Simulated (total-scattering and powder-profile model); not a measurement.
# Ba₃AlSb₃: the same powder, randomly packed and textured

Ba₃AlSb₃ (space group Cmce, No. 64); a = 21.377 Å, b = 7.271 Å and c = 14.246 Å (computed by DFT). The lines were simulated for Cu Kα₁ radiation, once for crystallites that point in all directions alike and once for a sample with a preferred orientation. Lines that stand closer than their width are drawn as one, and each pattern is scaled to its own strongest.

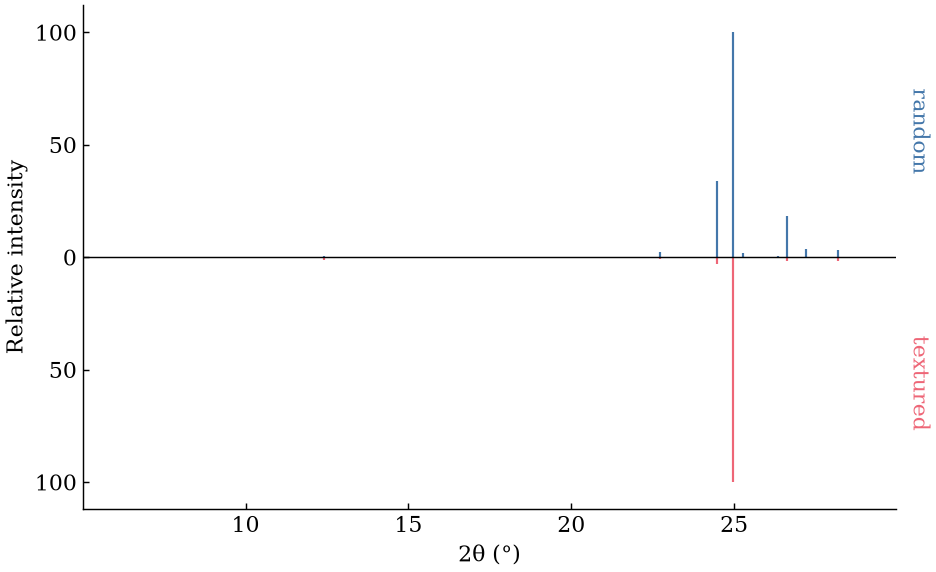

(020) at 24.5° changes most, from 34 % to 3 % of the strongest peak. The texture follows the March–Dollase function with parameter 0.5, under 1: crystallites lie mostly with (001) planes parallel to the sample's surface, as plates do, and reflections of planes near to them gain. Positions don't change, so such a pattern still fits the lattice but not the intensities that the structure alone would give. The run says nothing on whether this crystal structure is the stable one.
